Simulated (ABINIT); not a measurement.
# CsI (Pm-3m): G0W0 with and without spin-orbit coupling

Aim: spinor G0W0 for CsI (Pm-3m) beside the scalar-relativistic result.

Calculated with ABINIT 10.8.3; PBE and many-body steps on it, plane waves.

## (1) The structure

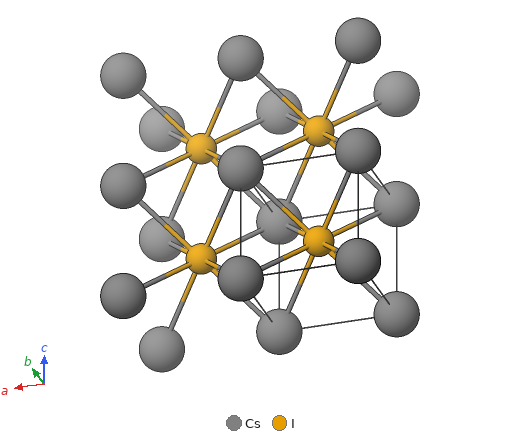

The starting structure, seen from a free direction (caesium grey, iodine orange). 2×1×2 cells are drawn. Some periodic images of atoms are drawn too.

Coordinates:

```cif
data_structure
_symmetry_space_group_name_H-M 'P 1'
_symmetry_Int_Tables_number 1
_cell_length_a 4.5667
_cell_length_b 4.5667
_cell_length_c 4.5667
_cell_angle_alpha 90.000
_cell_angle_beta 90.000
_cell_angle_gamma 90.000
_cell_volume 95.24
loop_
_atom_site_label
_atom_site_type_symbol
_atom_site_fract_x
_atom_site_fract_y
_atom_site_fract_z
_atom_site_occupancy
Cs1 Cs 0.00000 0.00000 0.00000 1
I2 I 0.50000 0.50000 0.50000 1
```

The cell and positions come from the Crystallography Open Database and are kept as given unless a step says otherwise. Spin-orbit coupling is left out unless a step names it.

## (2) Empty states on the mesh, 2×2×2 mesh, 58 bands

This step: ABINIT 10.8.3; DFT, PBE, plane waves, norm-conserving pseudopotentials.

The sums over transitions need many empty states on a uniform mesh; this step solves for them.

run.abi

```
acell 3*1.0 Angstrom
rprim 
  4.566700000000 0.000000000000 0.000000000000
  0.000000000000 4.566700000000 0.000000000000
  0.000000000000 0.000000000000 4.566700000000
ntypat 2
znucl 55 53
natom 2
typat 1 2
xred 
  0.000000000000 0.000000000000 0.000000000000
  0.500000000000 0.500000000000 0.500000000000
pp_dirpath "pseudos"
pseudos "Cs.upf, I.upf"
ecut 31
ngkpt 2 2 2
nshiftk 1
shiftk 0 0 0
kptopt 1
chksymbreak 0
iscf -2
irdden 1
istwfk *1
nband 58
nbdbuf 4
tolwfr 1e-09
nstep 60
prtvol 0
indata_prefix "in"
outdata_prefix "out"
tmpdata_prefix "tmp"
```

On the command line:

```bash
> OMP_NUM_THREADS=1 mpirun -n 4 abinit run.abi > log
```

Numbers of over 12 decimals in the logs are rounded to 6 here.

The program printed:

```text
.Version 10.8.3 of ABINIT. v10.8.2 released Aug 2026.

 Symmetries : space group Pm -3 m (#221); Bravais cP (primitive cubic)
[... echo of the input left out ...]
== DATASET  1 ==================================================================
-   mpi_nproc: 4, omp_nthreads: 1 (-1 if OMP is not activated)

--- !DatasetInfo
iteration_state: {dtset: 1, }
dimensions: {natom: 2, nkpt: 4, mband: 58, nsppol: 1, nspinor: 1, nspden: 1, mpw: 5400, }
cutoff_energies: {ecut:  31.0, pawecutdg:  -1.0, }
[...]
0.96646    0.98162    1.00334    1.00334    1.00334    1.07438    1.07438    1.07438
   1.16144    1.16144    1.16144    1.20725    1.21669    1.21669    1.21669    1.22146
   1.22146    1.22146
 prteigrs : prtvol=0 or 1, do not print more k-points.

== END DATASET(S) ==============================================================
================================================================================

 -outvars: echo values of variables after computation  --------
            nband          58
             nkpt           4
          spgroup         221
 [... the other variables as echoed above ...]

 Calculation completed.
```

The job ended after 13 s (4 MPI ranks of Arm Neoverse V2, shared host; peak memory 0.28 GiB; 51 s of CPU time).

This step gave:

```
gap                                                           : 3.883 eV
k of the valence top                                          : 0.5, 0.5, 0
k of the conduction bottom                                    : 0, 0, 0
least direct gap                                              : 3.969 eV
k points computed                                             : 4
lowest point of the top converged band, above the valence top : 29.79 eV
```

On this mesh the gap is 3.883 eV.

The density comes from a self-consistent run that is not shown.

## (3) Screening, 2×2×2 mesh, 54 bands, screening to 98 eV

The RPA dielectric matrix is built and inverted for each q.

This step: RPA screening on PBE, plane waves, norm-conserving pseudopotentials.

Edit run.abi of step 2 so:

```diff
@@ -20,10 +20,11 @@
 chksymbreak 0
-iscf -2
-irdden 1
 istwfk *1
-nband 58
-nbdbuf 4
-tolwfr 1e-09
-nstep 60
-prtvol 0
+occopt 1
+irdwfk 1
+optdriver 3
+nband 54
+ecuteps 3.6
+inclvkb 0
+awtr 1
+symchi 1
 indata_prefix "in"
```

The program printed:

```text
.Version 10.8.3 of ABINIT. v10.8.2 released Aug 2026.

 Symmetries : space group Pm -3 m (#221); Bravais cP (primitive cubic)
[... echo of the input left out ...]
== DATASET  1 ==================================================================
-   mpi_nproc: 4, omp_nthreads: 1 (-1 if OMP is not activated)

--- !DatasetInfo
iteration_state: {dtset: 1, }
dimensions: {natom: 2, nkpt: 4, mband: 54, nsppol: 1, nspinor: 1, nspden: 1, mpw: 5400, }
cutoff_energies: {ecut:  31.0, pawecutdg:  -1.0, }
electrons: {nelect:   1.60000000E+01, charge:   0.00000000E+00, occopt:   1.00000000E+00, tsmear:   1.00000000E-02, }

 SCREENING: Calculation of the susceptibility and dielectric matrices

 Based on a program developped by R.W. Godby, V. Olevano, G. Onida, and L. Reining.
 Incorporated in ABINIT by V. Olevano, G.-M. Rignanese, and M. Torrent.
.Using double precision arithmetic ; gwpc =  8

[... cell and pseudopotentials left out ...]
--------------------------------------------------------------------------------

 ==== K-mesh for the wavefunctions ====
 Number of points in the irreducible wedge :     4
[... list of points left out ...]
 Together with 48 symmetry operations and time-reversal symmetry
 yields     8 points in the full Brillouin Zone.

 ==== Q-mesh for the screening function ====
 Number of points in the irreducible wedge :     4
[... list of points left out ...]
 Together with 48 symmetry operations and time-reversal symmetry
 yields     8 points in the full Brillouin Zone.

 setmesh: FFT mesh size selected  =    30x   30x   30
          total number of points  =        27000

 vcoul_init : cutoff-mode = AUXILIARY_FUNCTION
 q-points for optical limit:   1
     1)      0.000010    0.000020    0.000030

- screening: taking advantage of time-reversal symmetry
- Maximum band index for partially occupied states nbvw = 8
- Remaining bands to be divided among processors   nbcw = 46
- Number of bands treated by each node ~11

 Number of electrons calculated from density =   16.0000; Expected =   16.0000
 average of density, n =  0.024895
 r_s =    2.1245
 omega_plasma =   15.2200 [eV]

 calculating chi0 at frequencies [eV] :
  1    0.000000E+00    0.000000E+00
  2    0.000000E+00    1.521996E+01

--------------------------------------------------------------------------------
  q-point number  1        q = ( 0.000000, 0.000000, 0.000000) [r.l.u.]
--------------------------------------------------------------------------------
[... chi0 elements left out ...]
 For q-point:  0.000010 0.000020 0.000030
  dielectric constant =   3.4301
  dielectric constant without local fields =   4.0624

  Average fulfillment of the sum rule on Im[epsilon] for q-point    1 :     68.89  [%]
[... wings left out ...]
  q-point number  2        q = ( 0.500000, 0.000000, 0.000000) [r.l.u.]
--------------------------------------------------------------------------------
[... chi0 elements left out ...]
  Average fulfillment of the sum rule on Im[epsilon] for q-point    2 :     83.69  [%]

 [... 2 further q-points ...]
```

It took 2.8 s on 4 MPI ranks; peak memory 0.12 GiB.

This step gave:

```yaml
eps_infinity_with_local_fields_on_this_mesh_along_the_program_s_q_direction: 3.430
the_same_without_local_fields: 4.062
plasma_frequency: 15.22 eV
plane_waves_in_the_screening_matrix: 203
```

Local fields lower ε∞ by 16 %. On a Γ-centred mesh this coarse the value itself is usually too large, while a short band sum pulls it down.

## (4) Scalar-relativistic

The self-energy is evaluated for the states that the input lists, and the levels follow from it, in one-shot runs by the linearised quasiparticle equation.

This step: G0W0 on PBE, plane waves, norm-conserving pseudopotentials.

Edit run.abi of step 3 so:

```diff
@@ -23,8 +23,17 @@
 irdwfk 1
-optdriver 3
+optdriver 4
 nband 54
+gwcalctyp 0
+ecutsigx 31
+symsigma 1
+nkptgw 2
+kptgw 
+  0.5000000000 0.5000000000 0.0000000000
+  0.0000000000 0.0000000000 0.0000000000
+bdgw 
+  6 10
+  6 11
 ecuteps 3.6
-inclvkb 0
-awtr 1
-symchi 1
+irdscr 1
+ppmodel 1
 indata_prefix "in"
```

The program printed:

```text
.Version 10.8.3 of ABINIT. v10.8.2 released Aug 2026.

 Symmetries : space group Pm -3 m (#221); Bravais cP (primitive cubic)
[... echo of the input left out ...]
== DATASET  1 ==================================================================
-   mpi_nproc: 4, omp_nthreads: 1 (-1 if OMP is not activated)

--- !DatasetInfo
iteration_state: {dtset: 1, }
dimensions: {natom: 2, nkpt: 4, mband: 54, nsppol: 1, nspinor: 1, nspden: 1, mpw: 5400, }
cutoff_energies: {ecut:  31.0, pawecutdg:  -1.0, }
electrons: {nelect:   1.60000000E+01, charge:   0.00000000E+00, occopt:   1.00000000E+00, tsmear:   1.00000000E-02, }

 SIGMA: Calculation of the GW corrections

 Based on a program developped by R.W. Godby, V. Olevano, G. Onida, and L. Reining.
 Incorporated in ABINIT by V. Olevano, G.-M. Rignanese, and M. Torrent.
.Using double precision arithmetic ; gwpc =  8

[... cell and pseudopotentials left out ...]
--------------------------------------------------------------------------------

 ==== K-mesh for the wavefunctions ====
 Number of points in the irreducible wedge :     4
[... list of points left out ...]
 Together with 48 symmetry operations and time-reversal symmetry
 yields     8 points in the full Brillouin Zone.

 ==== Q-mesh for screening function ====
 Number of points in the irreducible wedge :     4
[... list of points left out ...]
 Together with 48 symmetry operations and time-reversal symmetry
 yields     8 points in the full Brillouin Zone.

 vcoul_init : cutoff-mode = AUXILIARY_FUNCTION
 q-points for optical limit:   1
     1)      0.000010    0.000020    0.000030
 setmesh: FFT mesh size selected  =    45x   45x   45
          total number of points  =        91125

 Number of electrons calculated from density =   16.0000; Expected =   16.0000
 average of density, n =  0.024895
 r_s =    2.1245
 omega_plasma =   15.2200 [eV]

 === KS Band Gaps ===
  >>>> For spin  1
   Minimum direct gap =   3.9685 [eV], located at k-point      :   0.0000  0.0000  0.0000
   Fundamental gap    =   3.8826 [eV], Top of valence bands at :   0.5000  0.5000  0.0000
                                       Bottom of conduction at :   0.0000  0.0000  0.0000
 SIGMA fundamental parameters:
 PLASMON POLE MODEL  1
 number of plane-waves for SigmaX                 5257
 number of plane-waves for SigmaC and W            203
 number of plane-waves for wavefunctions          5257
 number of bands                                    54
 number of independent spin polarizations            1
 number of spinorial components                      1
 number of k-points in IBZ                           4
 number of q-points in IBZ                           4
 number of symmetry operations                      48
 number of k-points in BZ                            8
 number of q-points in BZ                            8
 number of frequencies for dSigma/dE                 9
 frequency step for dSigma/dE [eV]                0.25
 number of omega for Sigma on real axis              0
 max omega for Sigma on real axis  [eV]           0.00
 zcut for avoiding poles [eV]                     0.10

 EPSILON^-1 parameters (SCR file):
 dimension of the eps^-1 matrix on file            203
 dimension of the eps^-1 matrix used               203
 number of plane-waves for wavefunctions          5257
 number of bands                                    54
 number of q-points in IBZ                           4
 number of frequencies                               2
 number of real frequencies                          1
 number of imag frequencies                          1

 matrix elements of self-energy operator (all in [eV])

 Perturbative Calculation

--- !SelfEnergy_ee
iteration_state: {dtset: 1, }
kpoint     : [   0.500,    0.500,    0.000, ]
spin       : 1
KS_gap     :    4.255
QP_gap     :    5.760
Delta_QP_KS:    1.505
data: !SigmaeeData |
     Band     E0 <VxcDFT>   SigX SigC(E0)      Z dSigC/dE  Sig(E)    E-E0       E
        6   0.521 -10.701 -13.733   1.994   0.802  -0.246 -11.533  -0.832  -0.311
        7   0.521 -10.701 -13.733   1.994   0.802  -0.246 -11.533  -0.832  -0.311
        8   1.377 -11.203 -14.147   2.072   0.804  -0.243 -11.905  -0.702   0.675
        9   5.632  -6.829  -3.015  -2.854   0.837  -0.195  -6.026   0.803   6.434
       10   6.310  -7.442  -3.404  -2.847   0.836  -0.197  -6.447   0.995   7.305

--- !SelfEnergy_ee
iteration_state: {dtset: 1, }
kpoint     : [   0.000,    0.000,    0.000, ]
spin       : 1
KS_gap     :    3.968
QP_gap     :    5.508
Delta_QP_KS:    1.540
data: !SigmaeeData |
     Band     E0 <VxcDFT>   SigX SigC(E0)      Z dSigC/dE  Sig(E)    E-E0       E
        6   1.291 -11.186 -14.119   2.046   0.805  -0.243 -11.900  -0.713   0.578
        7   1.291 -11.186 -14.119   2.046   0.805  -0.243 -11.900  -0.713   0.578
        8   1.291 -11.186 -14.119   2.046   0.805  -0.243 -11.900  -0.713   0.578
        9   5.259  -6.808  -2.875  -2.948   0.840  -0.190  -5.981   0.827   6.086
       10   5.570  -6.872  -3.054  -2.831   0.835  -0.197  -6.048   0.825   6.395
       11   5.570  -6.872  -3.054  -2.831   0.835  -0.197  -6.048   0.825   6.395

== END DATASET(S) ==============================================================
================================================================================

 -outvars: echo values of variables after computation  --------
           etotal      0.0000000000E+00
            nband          54
             nkpt           4
          spgroup         221
 [... the other variables as echoed above ...]

 Calculation completed.
```

Elapsed: 3.8 s, on 4 MPI ranks; peak memory 0.57 GiB; 15 s of CPU time.

Numbers from this step:

- G0W0 gap on the points computed: 5.411 eV
- starting gap on the mesh: 3.883 eV
- k of the valence top: 0.5, 0.5, 0
- k of the conduction bottom: 0, 0, 0
- Z at the valence top: 0.804
- Z at the conduction bottom: 0.84
- least direct G0W0 gap on the computed points: 5.508 eV

The gap on the mesh goes from 3.88 eV to 5.41 eV, a correction of +1.53 eV.

## (5) Empty states on the mesh, 2×2×2 mesh, 118 bands

This step: DFT, PBE with spin-orbit coupling, plane waves, norm-conserving pseudopotentials.

Edit run.abi of step 4 so:

```diff
@@ -15,2 +15,3 @@
 ecut 31
+nspinor 2
 ngkpt 2 2 2
@@ -20,20 +21,10 @@
 chksymbreak 0
+iscf -2
+irdden 1
 istwfk *1
-occopt 1
-irdwfk 1
-optdriver 4
-nband 54
-gwcalctyp 0
-ecutsigx 31
-symsigma 1
-nkptgw 2
-kptgw 
-  0.5000000000 0.5000000000 0.0000000000
-  0.0000000000 0.0000000000 0.0000000000
-bdgw 
-  6 10
-  6 11
-ecuteps 3.6
-irdscr 1
-ppmodel 1
+nband 118
+nbdbuf 10
+tolwfr 1e-09
+nstep 60
+prtvol 0
 indata_prefix "in"
```

The program printed:

```text
.Version 10.8.3 of ABINIT. v10.8.2 released Aug 2026.

 Symmetries : space group Pm -3 m (#221); Bravais cP (primitive cubic)
[... echo of the input left out ...]
== DATASET  1 ==================================================================
-   mpi_nproc: 4, omp_nthreads: 1 (-1 if OMP is not activated)

--- !DatasetInfo
iteration_state: {dtset: 1, }
dimensions: {natom: 2, nkpt: 4, mband: 118, nsppol: 1, nspinor: 2, nspden: 1, mpw: 5400, }
cutoff_energies: {ecut:  31.0, pawecutdg:  -1.0, }
[...]
1.16114    1.16114    1.16144    1.16144    1.16144    1.16144    1.20768    1.20768
   1.20855    1.20855    1.21988    1.21988    1.21988    1.21988    1.22003    1.22003
   1.22003    1.22003    1.22547    1.22547    1.24448    1.24448
 prteigrs : prtvol=0 or 1, do not print more k-points.

== END DATASET(S) ==============================================================
================================================================================

 -outvars: echo values of variables after computation  --------
            nband         118
             nkpt           4
          spgroup         221
 [... the other variables as echoed above ...]

 Calculation completed.
```

Elapsed: 70 s, on 4 MPI ranks; peak memory 0.41 GiB; 4.7 min of CPU time.

This step gave:

```yaml
gap: 3.638 eV
k_of_the_valence_top: 0, 0, 0
k_of_the_conduction_bottom: 0, 0, 0
least_direct_gap: 3.638 eV
k_points_computed: 4
lowest_point_of_the_top_converged_band_above_the_valence_top: 29.52 eV
```

On this mesh the gap is 3.638 eV.

The density comes from a self-consistent run that is not shown, made with spin-orbit coupling and fully relativistic files.

## (6) Screening, 2×2×2 mesh, 108 bands, screening to 98 eV

This step: RPA screening on PBE with spin-orbit coupling, plane waves, norm-conserving pseudopotentials.

Edit run.abi of step 5 so:

```diff
@@ -21,10 +21,11 @@
 chksymbreak 0
-iscf -2
-irdden 1
 istwfk *1
-nband 118
-nbdbuf 10
-tolwfr 1e-09
-nstep 60
-prtvol 0
+occopt 1
+irdwfk 1
+optdriver 3
+nband 108
+ecuteps 3.6
+inclvkb 0
+awtr 1
+symchi 1
 indata_prefix "in"
```

The program printed:

```text
.Version 10.8.3 of ABINIT. v10.8.2 released Aug 2026.

 Symmetries : space group Pm -3 m (#221); Bravais cP (primitive cubic)
[... echo of the input left out ...]
== DATASET  1 ==================================================================
-   mpi_nproc: 4, omp_nthreads: 1 (-1 if OMP is not activated)

--- !DatasetInfo
iteration_state: {dtset: 1, }
dimensions: {natom: 2, nkpt: 4, mband: 108, nsppol: 1, nspinor: 2, nspden: 1, mpw: 5400, }
cutoff_energies: {ecut:  31.0, pawecutdg:  -1.0, }
electrons: {nelect:   1.60000000E+01, charge:   0.00000000E+00, occopt:   1.00000000E+00, tsmear:   1.00000000E-02, }

 SCREENING: Calculation of the susceptibility and dielectric matrices

 Based on a program developped by R.W. Godby, V. Olevano, G. Onida, and L. Reining.
 Incorporated in ABINIT by V. Olevano, G.-M. Rignanese, and M. Torrent.
.Using double precision arithmetic ; gwpc =  8

[... cell and pseudopotentials left out ...]
--------------------------------------------------------------------------------

 ==== K-mesh for the wavefunctions ====
 Number of points in the irreducible wedge :     4
[... list of points left out ...]
 Together with 48 symmetry operations and time-reversal symmetry
 yields     8 points in the full Brillouin Zone.

 ==== Q-mesh for the screening function ====
 Number of points in the irreducible wedge :     4
[... list of points left out ...]
 Together with 48 symmetry operations and time-reversal symmetry
 yields     8 points in the full Brillouin Zone.

 setmesh: FFT mesh size selected  =    30x   30x   30
          total number of points  =        27000

 vcoul_init : cutoff-mode = AUXILIARY_FUNCTION
 q-points for optical limit:   1
     1)      0.000010    0.000020    0.000030

- screening: taking advantage of time-reversal symmetry
- Maximum band index for partially occupied states nbvw = 16
- Remaining bands to be divided among processors   nbcw = 92
- Number of bands treated by each node ~23

 Number of electrons calculated from density =   16.0000; Expected =   16.0000
 average of density, n =  0.024895
 r_s =    2.1245
 omega_plasma =   15.2200 [eV]

 calculating chi0 at frequencies [eV] :
  1    0.000000E+00    0.000000E+00
  2    0.000000E+00    1.521996E+01

--------------------------------------------------------------------------------
  q-point number  1        q = ( 0.000000, 0.000000, 0.000000) [r.l.u.]
--------------------------------------------------------------------------------
[... chi0 elements left out ...]
 For q-point:  0.000010 0.000020 0.000030
  dielectric constant =   3.5029
  dielectric constant without local fields =   4.1403

  Average fulfillment of the sum rule on Im[epsilon] for q-point    1 :     68.93  [%]
[... wings left out ...]
  q-point number  2        q = ( 0.500000, 0.000000, 0.000000) [r.l.u.]
--------------------------------------------------------------------------------
[... chi0 elements left out ...]
  Average fulfillment of the sum rule on Im[epsilon] for q-point    2 :     83.85  [%]

 [... 2 further q-points ...]
```

Run time: 8.9 s. Hardware: 4 MPI ranks; peak memory 0.93 GiB; 35 s of CPU time.

Numbers from this step:

```yaml
eps_infinity_with_local_fields_on_this_mesh_along_the_program_s_q_direction: 3.503
the_same_without_local_fields: 4.140
plasma_frequency: 15.22 eV
plane_waves_in_the_screening_matrix: 203
```

[end of part 1 of 2]

[Paths, hosts, dates, memory and timing lines, banners, echoed tables and standing remarks are left out of the program output.]

[Logs are printed without paths, hosts, clocks, repeated set-up lines and the standing remarks that a program may print on its own settings, such as how far it seeks lower states.]

[Runs of the session that timed out or met a known fault of the program may be left out.]

[Hosts, paths, dates, database ids (printed as entryN), source tags and the programs' standing remarks are cut or masked in the printed files.]

[G0W0 gaps are taken among the corrected bands and points alone; a level outside them can change the order at an edge.]

[Where the unnamed code stands beside ABINIT at settings called matched, ABINIT's density can come from a denser mesh and the files from another edition; pairs whose starting gaps differed by over 0.03 eV were left out, so agreement reads better than it is.]
